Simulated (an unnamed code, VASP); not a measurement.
# Cross-check of K3YF6 (K3YF6 (P2_1/c)) between VASP and the unnamed code

One calculation is typed for both programs; each brings its own data sets and cutoff. How far apart do they land? The structure shown is the end of the unnamed-code relaxation below.

Calculated with the unnamed code; plane waves, with VASP 6.6.1 beside it; single point at PBEsol.

## Step 1: The starting structure

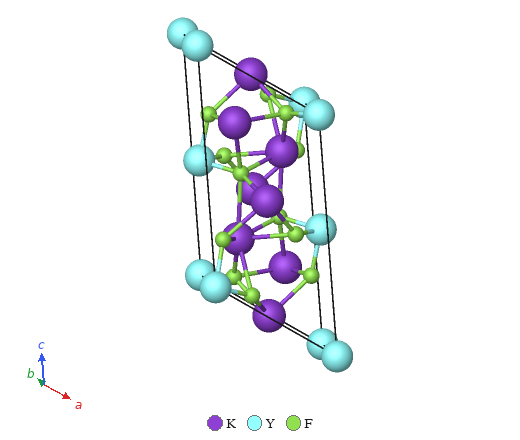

The cell as given, slightly off an axis (potassium purple, yttrium teal, fluorine green). Bonds to atoms that aren't drawn are left out. Some periodic images of atoms are drawn too.

## Step 2: unnamed code: relaxation, PBEsol

The unnamed code runs on its default PAW (the set named soft_2) files.

This run makes the geometry at which the two programs are then compared.

Input file input.yaml:

```yaml
crystal:
  lattice:
    - [6.2823363, 0.0, 0.0]
    - [0.0, 6.5670509, 0.0]
    - [-6.0544918, 0.0, 8.9185206]
  atoms:
    - { symbol: K, position: [0.27629635, 0.05631752, 0.75685009] }
    - { symbol: K, position: [0.72370365, 0.55631752, 0.74314991] }
    - { symbol: K, position: [0.72370365, 0.94368248, 0.24314991] }
    - { symbol: K, position: [0.27629635, 0.44368248, 0.25685009] }
    - { symbol: K, position: [0.5, 0.0, 0.5] }
    - { symbol: K, position: [0.5, 0.5, 0.0] }
    - { symbol: "Y", position: [0.0, 0.5, 0.5] }
    - { symbol: "Y", position: [0.0, 0.0, 0.0] }
    - { symbol: F, position: [0.10556669, 0.06336328, 0.22587554] }
    - { symbol: F, position: [0.89443331, 0.56336328, 0.27412446] }
    - { symbol: F, position: [0.89443331, 0.93663672, 0.77412446] }
    - { symbol: F, position: [0.10556669, 0.43663672, 0.72587554] }
    - { symbol: F, position: [0.75202756, 0.26818671, 0.92350028] }
    - { symbol: F, position: [0.24797244, 0.76818671, 0.57649972] }
    - { symbol: F, position: [0.24797244, 0.73181329, 0.07649972] }
    - { symbol: F, position: [0.75202756, 0.23181329, 0.42350028] }
    - { symbol: F, position: [0.66954886, 0.67755286, 0.45011677] }
    - { symbol: F, position: [0.33045114, 0.17755286, 0.04988323] }
    - { symbol: F, position: [0.33045114, 0.32244714, 0.54988323] }
    - { symbol: F, position: [0.66954886, 0.82244714, 0.95011677] }
basis:
  ecutwfc: 420
  xc_grid: 2
hamiltonian:
  xc: pbesol
kpoints:
  mp_grid: { grid: [6, 4, 3] }
scf:
  occupations: { method: fixed }
  max_iter: 100
relax:
  f_tol: 0.005
  max_steps: 60
  cell: {}
output:
  forces: true
  stress: true
checkpoint:
  write: "../cell.run"
  compress: false
  write_wavefunctions: false
  write_every: 100000
```

The run is started by

```
> dft run input.yaml --threads 4 --pin off --max-ram 7536MiB --backend cpu --events-out ev --progress --plain --runs-dir out
```

Numbers of over 12 decimals in the logs are rounded to 6 here.

The log of the run:

```text
Engine: dft, aarch64-unknown-linux-gnu
Pseudopotentials: kind: paw
Pseudopotential: K, paw, valence charge 9, recommended cutoff 420 eV (normal), K.paw
Pseudopotential: Y, paw, valence charge 11, recommended cutoff 420 eV (normal), Y.paw
Pseudopotential: F, paw, valence charge 7, recommended cutoff 420 eV (normal), F.paw
Functional definition: PBEsol
  exchange = pbesol_x
  correlation = pbesol_c
Crystal: 20 atoms, lattice volume = 367.946 Å³
Basis set: ecut = 420 eV, 7197 PW (Γ), exchange–correlation on 90×90×150 points (8 copies of the dense FFT grid, shifted against one another)
Bands: 100, of which v1, the nominal top of the filled ones, is band 80 counted from 1 (79 counted from 0)
Symmetry: 4 space group operations
Space group: P21/c (ITA 14), of the structure as read, at distance tolerance 7.2e-5 Å
k-points: 30 of 72
Non-local potential: K, projectors of the file, l = 0: 3, l = 1: 2, l = 2: 2
Non-local potential: Y, projectors of the file, l = 0: 3, l = 1: 2, l = 2: 2, l = 3: 1
Non-local potential: F, projectors of the file, l = 0: 2, l = 1: 2, l = 2: 1
PAW form: soft (Blöchl's): semilocal exchange-correlation on the pseudo side does not see the compensation charge
PAW frozen core: K, regenerated for the run's functional, and the local potential with it (the file was generated under x = pbe(κ = 0.804, μ = 0.219515), c = pbe(β = 0.066725))
PAW frozen core: Y, regenerated for the run's functional, and the local potential with it (the file was generated under x = pbe(κ = 0.804, μ = 0.219515), c = pbe(β = 0.066725))
PAW frozen core: F, regenerated for the run's functional, and the local potential with it (the file was generated under x = pbe(κ = 0.804, μ = 0.219515), c = pbe(β = 0.066725))
PAW one-centre angular grid: K, 110 points (default); XC on 64 Gauss nodes
PAW one-centre angular grid: Y, 590 points (default); XC on 64 Gauss nodes
PAW one-centre angular grid: F, 110 points (default); XC on 64 Gauss nodes
Initial density: superposition of atomic densities (neutral atoms: chi_scale 0, normalization atom), corrected by the library's trained network
Initial wavefunctions: pseudopotential atomic-orbital guess
Functional: x = pbesol(κ = 0.804, μ = 0.123457), c = pbesol(β = 0.046)
SCF iter   1: F=—  HF=-26324.805844 eV  |F-HF|=—  |Δ(HF+E_count)|=         —  Δρ=1.09e-2  dr2=2.73e-1  ethr=1.77e-3  ⟨swp⟩=5.0  Hψ=8900  notcnv=0  defer=418
preconditioner: auto → Resta (q_TF=auto, 2.375 Å⁻¹)  ε∞=2.8  [insulator: Δε(μ)=6.473 eV  Ē_g=18.072 eV  n_scr=90 (ndim 8)  ℏωp=24.2 eV  f_vac=0.169  ε∞_Penn≈2.8]
SCF iter   2: F=—  HF=-26324.737744 eV  |F-HF|=—  |Δ(HF+E_count)|=   6.81e-2  Δρ=2.83e-3  dr2=1.42e-2  ethr=1.71e-4  ⟨swp⟩=2.1  Hψ=5312  notcnv=0  defer=520
SCF iter   3: F=—  HF=-26324.734406 eV  |F-HF|=—  |Δ(HF+E_count)|=   3.34e-3  Δρ=7.13e-4  dr2=1.19e-3  ethr=8.88e-6  ⟨swp⟩=2.0  Hψ=4693  notcnv=0  defer=508
automatic band count: iteration 3 solves 99 bands in place of 100: the levels show a gap, and the empty bands left out lie too high to hold charge; the band table lists the bands solved (type scf.n_extra_bands for more)
SCF iter   4: F=—  HF=-26324.734664 eV  |F-HF|=—  |Δ(HF+E_count)|=   2.58e-4  Δρ=1.14e-4  dr2=3.17e-5  ethr=7.41e-7  ⟨swp⟩=2.0  Hψ=4991  notcnv=0  defer=510
SCF iter   5: F=—  HF=-26324.734469 eV  |F-HF|=—  |Δ(HF+E_count)|=   1.96e-4  Δρ=6.35e-5  dr2=9.03e-6  ethr=1.98e-8  ⟨swp⟩=2.0  Hψ=4575  notcnv=0  defer=345
SCF iter   6: F=—  HF=-26324.734468 eV  |F-HF|=—  |Δ(HF+E_count)|=   9.96e-7  Δρ=1.70e-5  dr2=6.93e-7  ethr=5.65e-9  ⟨swp⟩=2.3  Hψ=4742  notcnv=0  defer=347
SCF iter   7: F=-26324.734468 eV  HF=-26324.734468 eV  |F-HF|=9.90e-8  |Δ(HF+E_count)|=   5.60e-7  Δρ=3.54e-6  dr2=5.13e-8  ethr=6.25e-11  ⟨swp⟩=4.0  Hψ=8967  notcnv=0
SCF 1 converged in 7 iterations: F = -26324.734468 eV  dr2 = 5.13e-8
  greatest PAW one-centre occupation: 0.993 electrons in one spin orbital (limit 2), on the Y atom at site 7 (counted from 0), in its partial waves of l = 0
relax step   1: F+E_penalty+E_count = -26324.73446842 eV  Δ(F+E_penalty+E_count) = +0.000e0 eV  max|allowed force component| = 1.109e-1 eV/Å  Δτ_max = 0.0000 Å  P = -0.318 GPa  Ω = 367.946 Å³  (7 SCF iters, dr2 threshold 1.00e-7 eV, accepted)
[...]
relax step   3: F+E_penalty+E_count = -26324.74267271 eV  Δ(F+E_penalty+E_count) = -2.257e-3 eV  max|allowed force component| = 1.031e-2 eV/Å  Δτ_max = 0.0118 Å  P = +0.021 GPa  Ω = 368.174 Å³  energy of the carried Pulay correction = -5.902e-4 eV  (6 SCF iters, dr2 threshold 1.06e-7 eV, accepted)
[...]
relax step   4: F+E_penalty+E_count = -26324.74277130 eV  Δ(F+E_penalty+E_count) = -9.859e-5 eV  max|allowed force component| = 1.602e-3 eV/Å  Δτ_max = 0.0089 Å  P = -0.000 GPa  Ω = 368.236 Å³  energy of the carried Pulay correction = -7.510e-4 eV  (7 SCF iters, dr2 threshold 6.64e-9 eV, accepted)
[...]
relax step   5: F+E_penalty+E_count = -26324.74409931 eV  Δ(F+E_penalty+E_count) = -1.328e-3 eV  max|allowed force component| = 1.641e-3 eV/Å  Δτ_max = 0.0000 Å  P = +0.005 GPa  Ω = 368.236 Å³  stress off target by 4.22e-2 GPa  SCF on the basis re-selected at this cell (its energy is not comparable with the rows above)  (5 SCF iters)
basis re-selected at this cell: Δ(F+E_penalty+E_count) = -1.328e-3 eV, ΔP = +0.005 GPa vs the last step (what re-selecting the basis moved, of the pressure what is left beyond the Pulay correction that the steps carried, after the strain that the cell walked since its last selection, with what the two solves' SCF thresholds leave and, on support functions, any second-order correction that the steps lacked; it is no m [...]
SCF converged after 5 iterations
Free energy (F): -26324.744099 eV
Harris-Foulkes:  -26324.744099 eV  (|F-HF|=1.46e-11)
Internal energy: -26324.744099 eV  (E = F + TS)
E sigma→0 (E₀):  -26324.744099 eV
Fermi energy:    0.934395 eV
--- Per-component energies (eV) ---
  E_band       = -1344.576149
  E_kinetic    = 4616.893038
  E_local      = -12470.981785  (includes V_loc(G=0)·N_el)
  E_nonlocal   = 1067.841727
  E_hartree    = 4561.278846
  E_xc         = -2097.012307
  E_vxc        = -2606.850246  (∫ρ·V_xc dr)
  E_paw        = -12440.589147  (= ΣΔE_a)
  E_vpaw       = -1074.061049  (= ΣTr[D̂ρ^β])
  E_aug_tail   = 0.024306  (compensation charges beyond the density's cutoff)
  E_ewald      = -9563.652945
  E_core_change = 1.454168  (= ΣΔE_core)
  E_smearing   = -0.000000  (= −TS)
  E_closure    = -0.000000  (closes the sum)
  Σ components = -26324.744099   (vs F -26324.744099, Δ=0.00e0)
--- Forces (eV/Å), atoms counted from 1 ---
  atom   1  K      0.00022703    -0.00101074    -0.00029923
  atom   2  K     -0.00022703    -0.00101074     0.00029923
  atom   3  K     -0.00022703     0.00101074     0.00029923
  atom   4  K      0.00022703     0.00101074    -0.00029923
  atom   5  K      0.00000000     0.00000000     0.00000000
  atom   6  K      0.00000000     0.00000000     0.00000000
  atom   7  Y      0.00000000    -0.00000000     0.00000000
  atom   8  Y     -0.00000000    -0.00000000     0.00000000
  atom   9  F      0.00085600     0.00050327     0.00118550
  atom  10  F     -0.00085600     0.00050327    -0.00118550
  atom  11  F     -0.00085600    -0.00050327    -0.00118550
  atom  12  F      0.00085600    -0.00050327     0.00118550
  atom  13  F     -0.00013259     0.00103141    -0.00164055
  atom  14  F      0.00013259     0.00103141     0.00164055
  atom  15  F      0.00013259    -0.00103141     0.00164055
  atom  16  F     -0.00013259    -0.00103141    -0.00164055
  atom  17  F     -0.00026900     0.00099856    -0.00030279
  atom  18  F      0.00026900     0.00099856     0.00030279
  atom  19  F      0.00026900    -0.00099856     0.00030279
  atom  20  F     -0.00026900    -0.00099856    -0.00030279
  max |Σ_I F_I| component: 2.17e-19 eV/Å
--- Stress (GPa, compression-positive) ---
        0.001515       0.000000      -0.017732
        0.000000      -0.020461      -0.000000
       -0.017732      -0.000000       0.034474
  P = ⅓ Tr σ = 0.0052 GPa (0.052 kbar)
--- Relaxed structure (4 steps of the walk, 4 accepted, 1 SCFs on fresh bases) ---
  F+E_penalty+E_count = -26324.74409931 eV   max|allowed force component| = 1.641e-3 eV/Å   (the final SCF, on the basis selected at the relaxed cell)
  cell:  # Å, volume = 368.2363 Å³
    - [6.282058, 2.527928493834506e-18, -0.016790]
    - [2.642493858625738e-18, 6.543249, 5.284987717251464e-18]
    - [-6.078059, 4.741141023964693e-18, 8.974659]
  atoms:
    - { symbol: K, position: [0.276961, 0.053086, 0.757894] }
    - { symbol: K, position: [0.723039, 0.553086, 0.742106] }
    - { symbol: K, position: [0.723039, 0.946914, 0.242106] }
    - { symbol: K, position: [0.276961, 0.446914, 0.257894] }
    - { symbol: K, position: [0.5, 0, 0.5] }
    - { symbol: K, position: [0.5, 0.500000, 0.0] }
    - { symbol: Y, position: [-1.1102230246251565e-16, 0.500000, 0.5] }
    - { symbol: Y, position: [0, 0, 0] }
    - { symbol: F, position: [0.103420, 0.064562, 0.223576] }
    - { symbol: F, position: [0.896580, 0.564562, 0.276424] }
    - { symbol: F, position: [0.896580, 0.935438, 0.776424] }
    - { symbol: F, position: [0.103420, 0.435438, 0.723576] }
    - { symbol: F, position: [0.750322, 0.266755, 0.922262] }
    - { symbol: F, position: [0.249678, 0.766755, 0.577738] }
    - { symbol: F, position: [0.249678, 0.733245, 0.077738] }
    - { symbol: F, position: [0.750322, 0.233245, 0.422262] }
    - { symbol: F, position: [0.671433, 0.678976, 0.449877] }
    - { symbol: F, position: [0.328567, 0.178976, 0.050123] }
    - { symbol: F, position: [0.328567, 0.321024, 0.550123] }
    - { symbol: F, position: [0.671433, 0.821024, 0.949877] }
```

It took 71 s on 4 threads of Arm Neoverse V2, shared host; peak memory 1.5 GiB.

The column dr2 measures how far the density is from self-consistency, as an energy; F and HF (Harris–Foulkes) agree once it is small.

(Continued in part 2 of 2.)

[Lines on the potential files, build, host, timing and source positions are cut from VASP's logs without a mark.]

[Logs are printed without paths, hosts, clocks, repeated set-up lines and the standing remarks that a program may print on its own settings, such as how far it seeks lower states.]

[Hosts, paths, dates, database ids (printed as entryN), source tags and the programs' standing remarks are cut or masked in the printed files.]
